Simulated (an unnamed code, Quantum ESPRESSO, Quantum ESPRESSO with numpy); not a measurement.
# BaO2: band edges in two programs, part 3 of 4

Wanted: the same band-edge quantities of BaO2 from two programs at one cell.

Quantum ESPRESSO 7.5 and the unnamed code; DFT LDA, scalar-relativistic, plane waves, GBRV ultrasoft pseudopotentials (the session's first sound run).

So far, gap on the ground-state mesh (eV): step 2 (ground state, Quantum ESPRESSO) 1.66.

## (5) Transport from the interpolated bands, Quantum ESPRESSO

The bands are interpolated by star functions and summed on a fine mesh. With rigid bands and one relaxation time τ, the Seebeck coefficient is free of τ and the conductivities scale with it.

This step: DFT LDA, scalar-relativistic, plane waves, GBRV ultrasoft pseudopotentials (Quantum ESPRESSO with numpy post-processing).

Numbers from this step:

| Quantity | Value |
| --- | --- |
| hole density-of-states mass at 300 K | 1.68 m_e, all valleys |
| electron density-of-states mass at 300 K | 0.607 m_e, all valleys; rough where light |
| gap used | 1.656 eV |

Mean of the diagonal. Seebeck coefficient against n-type doping:

| n-type doping (cm^-3) | 300 K (μV/K) | 600 K (μV/K) | 900 K (μV/K) |
| --- | --- | --- | --- |
| 1.0e17 | -626 | -721 | -784 |
| 1.0e18 | -428 | -523 | -589 |
| 3.0e18 | -335 | -429 | -495 |
| 1.0e19 | -236 | -327 | -392 |
| 3.0e19 | -152 | -238 | -301 |
| 1.0e20 | -80.2 | -152 | -209 |
| 3.0e20 | -50.2 | -98.8 | -140 |
| 1.0e21 | -30.9 | -58.3 | -82.8 |

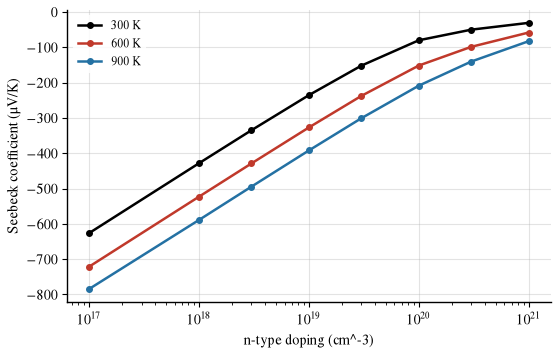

Seebeck coefficient against n-type doping.

Mean of the diagonal. Seebeck coefficient against p-type doping:

| p-type doping (cm^-3) | 300 K (μV/K) | 600 K (μV/K) | 900 K (μV/K) |
| --- | --- | --- | --- |
| 1.0e17 | 770 | 930 | 982 |
| 1.0e18 | 572 | 732 | 816 |
| 3.0e18 | 478 | 637 | 722 |
| 1.0e19 | 376 | 534 | 619 |
| 3.0e19 | 286 | 441 | 524 |
| 1.0e20 | 198 | 343 | 422 |
| 3.0e20 | 139 | 262 | 332 |
| 1.0e21 | 104 | 187 | 241 |

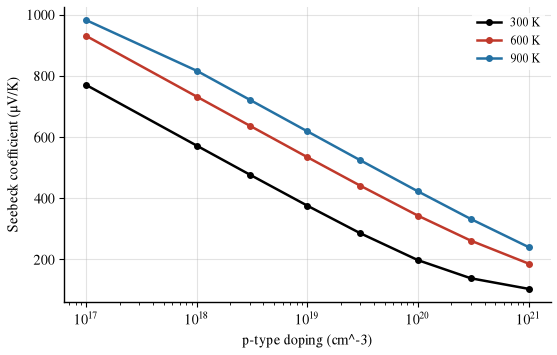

Seebeck coefficient, plotted against p-type doping.

Settings: bands on 12×12×12 points, 1820 star functions (5 a point), sums on 70×70×70; no shift of the gap.

## (6) Deformation potentials, Quantum ESPRESSO

Levels of different cells share no zero. Differences between bands need none; single edges are taken against the potential at the nuclei.

Numbers from this step:

- modulus for uniform scaling (Voigt): 86.8 GPa
- conduction volume potential: 1.918 eV, from the electrostatic potential at the nuclei
- valence volume potential: 1.694 eV, from the electrostatic potential at the nuclei
- longitudinal constants: 207.5, 78.8, 205.4 GPa, along x, y and z of the run's Cartesian frame, ions relaxed
- effective acoustic potentials: 2.04, 4.39 eV, electrons and holes, as the scattering model takes them: the volume part, with a shear part where a uniaxial potential or b and d were obtained; below cubic symmetry the r.m.s. over the strain directions that were run, each counted once
- bulk modulus: 50.2 GPa
- volume deformation potential of the gap: 0.224 eV, dE_gap/dlnV
- pressure coefficient of the gap: -81.3 meV/GPa

Central differences at +-0.01; hydro per unit volume strain; mean over a degenerate set; potential at the nuclei: smooth potential under a Gaussian of 0.2 Å, mean over atoms; neither reference gives absolute potentials. Deformation, by row:

| strain | band | point | kx (Å⁻¹) | ky (Å⁻¹) | kz (Å⁻¹) | dE/d(strain), from the electrostatic potential at the nuclei (eV) | the same from the deepest semicore band (eV) | lowest branch less the mean (eV) | highest branch less the mean (eV) |
| --- | --- | --- | --- | --- | --- | --- | --- | --- | --- |
| hydro | conduction | Γ | 0 | 0 | 0 | 1.918 | - | - | - |
| hydro | valence | T | 0 | 0.922 | -0.908 | 1.694 | - | - | - |
| xx | conduction | Γ | 0 | 0 | 0 | 1.863 | - | - | - |
| xx | valence | T | 0 | 0.922 | -0.908 | 3.757 | - | - | - |
| yy | conduction | Γ | 0 | 0 | 0 | 2.806 | - | - | - |
| yy | valence | T | 0 | 0.922 | -0.908 | -3.971 | - | - | - |
| zz | conduction | Γ | 0 | 0 | 0 | 1.065 | - | - | - |
| zz | valence | T | 0 | 0.922 | -0.908 | 5.296 | - | - | - |

One per cent more volume, by uniform scaling, moves the gap of 1.66 eV by +2 meV.

## (7) Zone-centre phonons and dielectric response, Quantum ESPRESSO

Polar scattering is set by the two dielectric constants and the longitudinal optical modes, which linear response at the zone centre gives.

This step: DFT LDA, scalar-relativistic, plane waves, GBRV ultrasoft pseudopotentials (Quantum ESPRESSO 7.5).

ph.in reads:

```
phonons
 &inputph
    prefix='x',
    outdir='./tmp',
    fildyn='g.dyn',
    tr2_ph=1.0d-16,
    epsil=.true.,
 /
0.000000000 0.000000000 0.000000000
```

scf.in reads:

```
 &control
    calculation='scf',
    prefix='x',
    outdir='./tmp',
    pseudo_dir='./pseudo',
    tprnfor=.true.,
    tstress=.true.,
 /
 &system
    ibrav=0,
    nat=3,
    ntyp=2,
    ecutwfc=45.0,
    ecutrho=270.0,
    occupations='fixed',
    nbnd=13,
 /
 &electrons
    conv_thr=1.0d-12,
    mixing_beta=0.7,
    electron_maxstep=100,
 /
ATOMIC_SPECIES
 Ba    137.3270  Ba.upf
 O      15.9990  O.upf
CELL_PARAMETERS angstrom
     1.954274262   -3.408227219    0.000000000
     1.954274262    3.408227219    0.000000000
     0.000000000    0.000000000    3.460118279
ATOMIC_POSITIONS crystal
 Ba     0.000000000   0.000000000   0.000000000
 O      0.391342786   0.608657214   0.500000000
 O      0.608657214   0.391342786   0.500000000
K_POINTS automatic
 8 8 6 0 0 0
```

Started as:

```bash
> OMP_NUM_THREADS=1 mpirun -n 4 ph.x -nk 4 -in ph.in > ph.out
```

What it wrote:

```text
[banner, memory and clock lines left out]
Program PHONON v.7.5

     ./tmp/x.save/

     IMPORTANT: XC functional enforced from input :
     Exchange-correlation= PZ
                           (   1   1   0   0   0   0   0)
     Any further DFT definition will be discarded
     Please, verify this is what you really want

     G-vector sticks info

     Check: negative core charge=   -0.000002

     negative rho (up, down):  8.786E-02 0.000E+00
     Reading collected, re-writing distributed wavefunctions in ./tmp/

     Number and degeneracy of irreps per q-point
       N         xq(1)         xq(2)         xq(3)   N irreps
       1   0.000000000   0.000000000   0.000000000       9
     No degeneracy

     Calculation of q =    0.0000000   0.0000000   0.0000000

     phonons

     bravais-lattice index     =            0
     lattice parameter (alat)  =       7.4243  a.u.
     unit-cell volume          =     311.0510 (a.u.)^3
     number of atoms/cell      =            3
     number of atomic types    =            2
     kinetic-energy cut-off    =      45.0000  Ry
     charge density cut-off    =     270.0000  Ry
     convergence threshold     =      1.0E-16
     beta                      =       0.7000
     number of iterations used =            4
     Exchange-correlation= PZ
                           (   1   1   0   0   0   0   0)

     celldm(1)=    7.42429  celldm(2)=    0.00000  celldm(3)=    0.00000
     celldm(4)=    0.00000  celldm(5)=    0.00000  celldm(6)=    0.00000

     crystal axes: (cart. coord. in units of alat)
               a(1) = (  0.4974 -0.8675  0.0000 )
               a(2) = (  0.4974  0.8675  0.0000 )
               a(3) = (  0.0000  0.0000  0.8807 )

     reciprocal axes: (cart. coord. in units 2 pi/alat)
               b(1) = (  1.0052 -0.5764  0.0000 )
               b(2) = (  1.0052  0.5764 -0.0000 )
               b(3) = ( -0.0000  0.0000  1.1354 )

     Atoms inside the unit cell:

     Cartesian axes

     site n.  atom      mass           positions (alat units)
        1  Ba    137.3270   tau(    1) = (    0.00000    0.00000    0.00000  )
        2  O      15.9990   tau(    2) = (    0.49743    0.18852    0.44036  )
        3  O      15.9990   tau(    3) = (    0.49743   -0.18852    0.44036  )

     Computing dynamical matrix for
                    q = (   0.0000000   0.0000000   0.0000000 )

      9 Sym.Ops. (with q -> -q+G )

     G cutoff =  376.9763  (  23345 G-vectors)     FFT grid: ( 40, 40, 36)
     G cutoff =  251.3175  (  12655 G-vectors)  smooth grid: ( 32, 32, 27)
     number of k points=    84
                       cart. coord. in units 2pi/alat
        k(    1) = (   0.0000000   0.0000000   0.0000000), wk =   0.0052083
        k(    2) = (   0.0000000   0.0000000   0.1892404), wk =   0.0104167
        k(    3) = (   0.0000000   0.0000000   0.3784809), wk =   0.0104167
        k(    4) = (   0.0000000   0.0000000  -0.5677213), wk =   0.0052083
        k(    5) = (   0.1256466   0.0720456   0.0000000), wk =   0.0208333
        k(    6) = (   0.1256466   0.0720456   0.1892404), wk =   0.0416667
        k(    7) = (   0.1256466   0.0720456   0.3784809), wk =   0.0416667
        k(    8) = (   0.1256466   0.0720456  -0.5677213), wk =   0.0208333
        k(    9) = (   0.2512931   0.1440913   0.0000000), wk =   0.0208333
        k(   10) = (   0.2512931   0.1440913   0.1892404), wk =   0.0416667
        k(   11) = (   0.2512931   0.1440913   0.3784809), wk =   0.0416667
        k(   12) = (   0.2512931   0.1440913  -0.5677213), wk =   0.0208333
        k(   13) = (   0.3769397   0.2161369   0.0000000), wk =   0.0208333
        k(   14) = (   0.3769397   0.2161369   0.1892404), wk =   0.0416667
        k(   15) = (   0.3769397   0.2161369   0.3784809), wk =   0.0416667
        k(   16) = (   0.3769397   0.2161369  -0.5677213), wk =   0.0208333
[...]
k(   77) = (   0.0000000  -0.4322738   0.0000000), wk =   0.0104167
        k(   78) = (   0.0000000  -0.4322738   0.1892404), wk =   0.0208333
        k(   79) = (   0.0000000  -0.4322738   0.3784809), wk =   0.0208333
        k(   80) = (   0.0000000  -0.4322738  -0.5677213), wk =   0.0104167
        k(   81) = (  -1.0051726   0.0000000   0.0000000), wk =   0.0052083
        k(   82) = (  -1.0051726   0.0000000   0.1892404), wk =   0.0104167
        k(   83) = (  -1.0051726   0.0000000   0.3784809), wk =   0.0104167
        k(   84) = (  -1.0051726   0.0000000  -0.5677213), wk =   0.0052083

     PseudoPot. # 1 for Ba read from file:
     ./pseudo/Ba.upf
     Pseudo is Ultrasoft + core correction, Zval = 10.0
     Using radial grid of  907 points,  7 beta functions with:
                l(1) =   0
                l(2) =   0
                l(3) =   1
                l(4) =   1
                l(5) =   2
                l(6) =   2
                l(7) =   3
     Q(r) pseudized with  6 coefficients,  rinner =    1.700   1.700   1.700
                                                       1.700   1.700   1.700
                                                       1.700

     PseudoPot. # 2 for O  read from file:
     ./pseudo/O.upf
     Pseudo is Ultrasoft + core correction, Zval =  6.0
     Using radial grid of  737 points,  5 beta functions with:
                l(1) =   0
                l(2) =   0
                l(3) =   1
                l(4) =   1
                l(5) =   2
     Q(r) pseudized with  8 coefficients,  rinner =    0.900   0.900   0.900
                                                       0.900   0.900

     Mode symmetry, D_2h (mmm)  point group:

     Electric field:
     Dielectric constant
     Born effective charges as d Force / d E

     Atomic displacements:
     There are    9 irreducible representations

     Representation     1      1 modes -  To be done

     Representation     2      1 modes -  To be done

     Representation     3      1 modes -  To be done

     Representation     4      1 modes -  To be done

     Representation     5      1 modes -  To be done

     Representation     6      1 modes -  To be done

     Representation     7      1 modes -  To be done

     Representation     8      1 modes -  To be done

     Representation     9      1 modes -  To be done

     Alpha used in Ewald sum =   2.6000

     negative rho (up, down):  8.786E-02 0.000E+00

     Electric Fields Calculation

      thresh= 1.000E-02 alpha_mix =  0.700 |ddv_scf|^2 =  3.443E-07

      thresh= 5.868E-05 alpha_mix =  0.700 |ddv_scf|^2 =  8.724E-07

      thresh= 9.340E-05 alpha_mix =  0.700 |ddv_scf|^2 =  2.551E-08

      thresh= 1.597E-05 alpha_mix =  0.700 |ddv_scf|^2 =  1.770E-10

      thresh= 1.330E-06 alpha_mix =  0.700 |ddv_scf|^2 =  2.086E-12

[...]
(       4.331993088      -0.000000000       0.000000000 )
          (       0.000000000       4.105222899       0.000000000 )
          (       0.000000000       0.000000000       4.126224282 )

          Effective charges (d Force / dE) in cartesian axis without acoustic sum rule applied (asr)

           atom    1  Ba    Mean Z*:        2.94053
      Ex  (        3.34041        0.00000        0.00000 )
      Ey  (       -0.00000        2.35186        0.00000 )
      Ez  (        0.00000        0.00000        3.12931 )
           atom    2  O     Mean Z*:       -1.47252
      Ex  (       -1.67210        0.00000        0.00000 )
      Ey  (        0.00000       -1.17813        0.00000 )
      Ez  (        0.00000        0.00000       -1.56734 )
           atom    3  O     Mean Z*:       -1.47252
      Ex  (       -1.67210       -0.00000        0.00000 )
      Ey  (        0.00000       -1.17813        0.00000 )
      Ez  (        0.00000        0.00000       -1.56734 )

          Effective charges Sum: Mean:       -0.00452
             -0.00379        0.00000        0.00000
              0.00000       -0.00439        0.00000
              0.00000        0.00000       -0.00537

          Effective charges (d Force / dE) in cartesian axis with asr applied:
           atom    1  Ba    Mean Z*:        2.94203
      E*x (        3.34167       -0.00000        0.00000 )
      E*y (       -0.00000        2.35332        0.00000 )
      E*z (        0.00000        0.00000        3.13110 )
           atom    2  O     Mean Z*:       -1.47102
      E*x (       -1.67084        0.00000        0.00000 )
      E*y (        0.00000       -1.17666        0.00000 )
      E*z (        0.00000        0.00000       -1.56555 )
           atom    3  O     Mean Z*:       -1.47102
      E*x (       -1.67084       -0.00000        0.00000 )
      E*y (       -0.00000       -1.17666        0.00000 )
      E*z (        0.00000        0.00000       -1.56555 )

     Representation #   1 mode #   1

     Self-consistent Calculation

      thresh= 1.000E-02 alpha_mix =  0.700 |ddv_scf|^2 =  1.457E-05

      thresh= 3.818E-04 alpha_mix =  0.700 |ddv_scf|^2 =  7.934E-06

      thresh= 2.817E-04 alpha_mix =  0.700 |ddv_scf|^2 =  9.106E-07

      thresh= 9.542E-05 alpha_mix =  0.700 |ddv_scf|^2 =  9.082E-11

      thresh= 9.530E-07 alpha_mix =  0.700 |ddv_scf|^2 =  6.874E-12

      thresh= 2.622E-07 alpha_mix =  0.700 |ddv_scf|^2 =  1.026E-13

      thresh= 3.204E-08 alpha_mix =  0.700 |ddv_scf|^2 =  7.994E-16

[...]
End of self-consistent calculation

     Convergence has been achieved

     Representation #   2 mode #   2

     Self-consistent Calculation

[...]
End of self-consistent calculation

     Convergence has been achieved

     Representation #   3 mode #   3

     Self-consistent Calculation

[...]
End of self-consistent calculation

     Convergence has been achieved

     Representation #   4 mode #   4

     Self-consistent Calculation

[...]
End of self-consistent calculation

     Convergence has been achieved

     Representation #   5 mode #   5

     Self-consistent Calculation

[...]
End of self-consistent calculation

     Convergence has been achieved

     Representation #   6 mode #   6

     Self-consistent Calculation

[...]
End of self-consistent calculation

     Convergence has been achieved

     Representation #   7 mode #   7

     Self-consistent Calculation

[...]
End of self-consistent calculation

     Convergence has been achieved

     Representation #   8 mode #   8

     Self-consistent Calculation

[...]
End of self-consistent calculation

     Convergence has been achieved

     Representation #   9 mode #   9

     Self-consistent Calculation

      thresh= 1.000E-02 alpha_mix =  0.700 |ddv_scf|^2 =  2.621E-06

      thresh= 1.619E-04 alpha_mix =  0.700 |ddv_scf|^2 =  2.265E-07

      thresh= 4.760E-05 alpha_mix =  0.700 |ddv_scf|^2 =  1.424E-07

      thresh= 3.773E-05 alpha_mix =  0.700 |ddv_scf|^2 =  1.452E-08

      thresh= 1.205E-05 alpha_mix =  0.700 |ddv_scf|^2 =  2.626E-11

      thresh= 5.124E-07 alpha_mix =  0.700 |ddv_scf|^2 =  5.136E-14

      thresh= 2.266E-08 alpha_mix =  0.700 |ddv_scf|^2 =  4.673E-15

      thresh= 6.836E-09 alpha_mix =  0.700 |ddv_scf|^2 =  2.433E-18

     End of self-consistent calculation

     Convergence has been achieved

     Number of q in the star =    1
     List of q in the star:
          1   0.000000000   0.000000000   0.000000000

          Dielectric constant in cartesian axis

          (       4.331993088      -0.000000000       0.000000000 )
          (       0.000000000       4.105222899       0.000000000 )
          (       0.000000000       0.000000000       4.126224282 )

          Effective charges (d Force / dE) in cartesian axis without acoustic sum rule applied (asr)

           atom    1  Ba    Mean Z*:        2.94053
      Ex  (        3.34041        0.00000        0.00000 )
      Ey  (       -0.00000        2.35186        0.00000 )
      Ez  (        0.00000        0.00000        3.12931 )
           atom    2  O     Mean Z*:       -1.47252
      Ex  (       -1.67210        0.00000        0.00000 )
      Ey  (        0.00000       -1.17813        0.00000 )
      Ez  (        0.00000        0.00000       -1.56734 )
           atom    3  O     Mean Z*:       -1.47252
      Ex  (       -1.67210       -0.00000        0.00000 )
      Ey  (        0.00000       -1.17813        0.00000 )
      Ez  (        0.00000        0.00000       -1.56734 )

          Effective charges Sum: Mean:       -0.00452
             -0.00379        0.00000        0.00000
              0.00000       -0.00439        0.00000
              0.00000        0.00000       -0.00537

          Effective charges (d Force / dE) in cartesian axis with asr applied:
           atom    1  Ba    Mean Z*:        2.94203
      E*x (        3.34167       -0.00000        0.00000 )
      E*y (       -0.00000        2.35332        0.00000 )
      E*z (        0.00000        0.00000        3.13110 )
           atom    2  O     Mean Z*:       -1.47102
      E*x (       -1.67084        0.00000        0.00000 )
      E*y (        0.00000       -1.17666        0.00000 )
      E*z (        0.00000        0.00000       -1.56555 )
           atom    3  O     Mean Z*:       -1.47102
      E*x (       -1.67084       -0.00000        0.00000 )
      E*y (       -0.00000       -1.17666        0.00000 )
      E*z (        0.00000        0.00000       -1.56555 )

     Diagonalizing the dynamical matrix

     q = (    0.000000000   0.000000000   0.000000000 )

 **************************************************************************
     freq (    1) =      -0.218634 [THz] =      -7.292857 [cm-1]
     freq (    2) =      -0.215273 [THz] =      -7.180738 [cm-1]
     freq (    3) =      -0.198474 [THz] =      -6.620391 [cm-1]
     freq (    4) =       1.802765 [THz] =      60.133762 [cm-1]
     freq (    5) =       5.454421 [THz] =     181.939901 [cm-1]
     freq (    6) =       5.480763 [THz] =     182.818562 [cm-1]
     freq (    7) =       6.422973 [THz] =     214.247327 [cm-1]
     freq (    8) =       7.971083 [THz] =     265.886701 [cm-1]
     freq (    9) =      26.268009 [THz] =     876.206473 [cm-1]
 **************************************************************************

     Mode symmetry, D_2h (mmm)  point group:

     freq (   1-   1) =         -7.3  [cm-1]   --> B_1u            I
     freq (   2-   2) =         -7.2  [cm-1]   --> B_3u            I
     freq (   3-   3) =         -6.6  [cm-1]   --> B_2u            I
     freq (   4-   4) =         60.1  [cm-1]   --> B_3u            I
     freq (   5-   5) =        181.9  [cm-1]   --> B_1u            I
     freq (   6-   6) =        182.8  [cm-1]   --> B_1g            R
     freq (   7-   7) =        214.2  [cm-1]   --> B_2u            I
     freq (   8-   8) =        265.9  [cm-1]   --> B_2g            R
     freq (   9-   9) =        876.2  [cm-1]   --> A_g             R
```

ε∞:

```
4.33 0.00 0.00
0.00 4.11 0.00
0.00 0.00 4.13
```

Born charge (rows field, columns displacement), before the sum rule (e), principal values of the symmetric part by kind of site:

| atom | atoms with these values | low | middle | high | mean |
| --- | --- | --- | --- | --- | --- |
| Ba1 | 1 | 2.35 | 3.13 | 3.34 | 2.94 |
| O2 | 2 | -1.67 | -1.57 | -1.18 | -1.47 |

In full for Ba1:

```
3.34 0.00 0.00
0.00 2.35 0.00
0.00 0.00 3.13
```

Normalised displacements of the dynamical-matrix file; no sum rule. The modes at Γ (shares of kinetic energy by element, %) (negative means imaginary):

| mode | frequency (cm⁻¹) | symmetry | Ba % | O % |
| --- | --- | --- | --- | --- |
| 1 | -7.3 | B_1u I | 81 | 19 |
| 2 | -7.2 | B_3u I | 80 | 20 |
| 3 | -6.6 | B_2u I | 81 | 19 |
| 4 | 60.1 | B_3u I | 20 | 80 |
| 5 | 181.9 | B_1u I | 19 | 81 |
| 6 | 182.8 | B_1g R | 0 | 100 |
| 7 | 214.2 | B_2u I | 19 | 81 |
| 8 | 265.9 | B_2g R | 0 | 100 |
| 9 | 876.2 | A_g R | 0 | 100 |

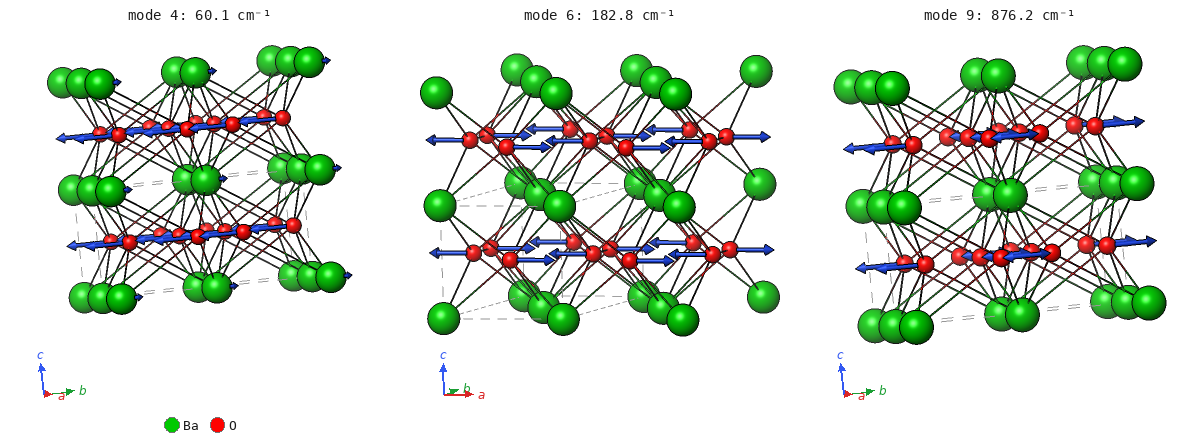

Displacement patterns of modes 4, 6 and 9 at Γ; arrows are exaggerated. 2×1×2 conventional cells are drawn. Some periodic images of atoms are drawn too.

(Continued in part 4 of 4.)

[Launcher and loader lines and one remark on files are left out of these logs.]

[Logs are printed without paths, hosts, clocks, repeated set-up lines and the standing remarks that a program may print on its own settings, such as how far it seeks lower states.]

[Hosts, paths, dates, database ids (printed as entryN), source tags and the programs' standing remarks are cut or masked in the printed files.]
